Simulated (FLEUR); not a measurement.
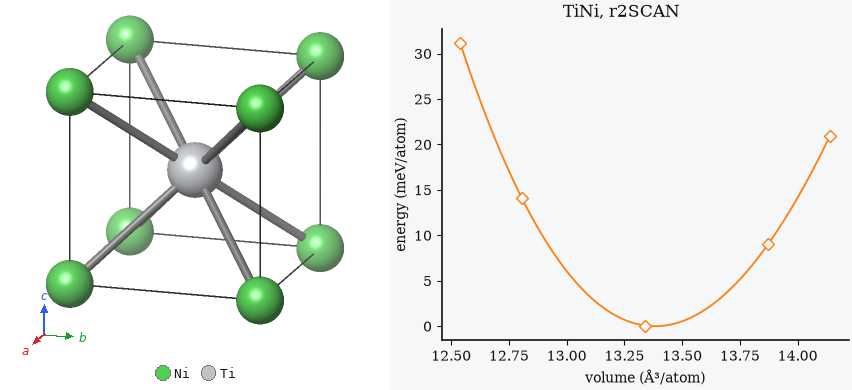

The plot gives the computed energy against volume for TiNi, space group Pm-3m (No. 221). The conventional cell is drawn beside the plot.

Cell as given: a = 2.988 Å, b = 2.988 Å, c = 2.988 Å, α = 90.00°, β = 90.00°, γ = 90.00°; 2 atoms.

Method: all-electron LAPW DFT, collinear spins; energies at scaled volumes of the given cell, shape and fractions fixed, counted from the fit's minimum, third-order Birch-Murnaghan fit (FLEUR MaX-R8.1 (later development tree)). Level: r2SCAN, collinear spin.

```
         setting                          value
          k mesh                          9×9×9
     occupations                    Fermi–Dirac
  smearing width                        0.05 eV
      potentials                   all electron
program settings  basis FLAPW, kmax 4.45 1/bohr
```

### What equilibrium volume and bulk modulus follow from the curve?

A third-order Birch–Murnaghan fit gives V0 = 13.38 Å³/atom, B0 = 170 GPa and B′ = 3.6.
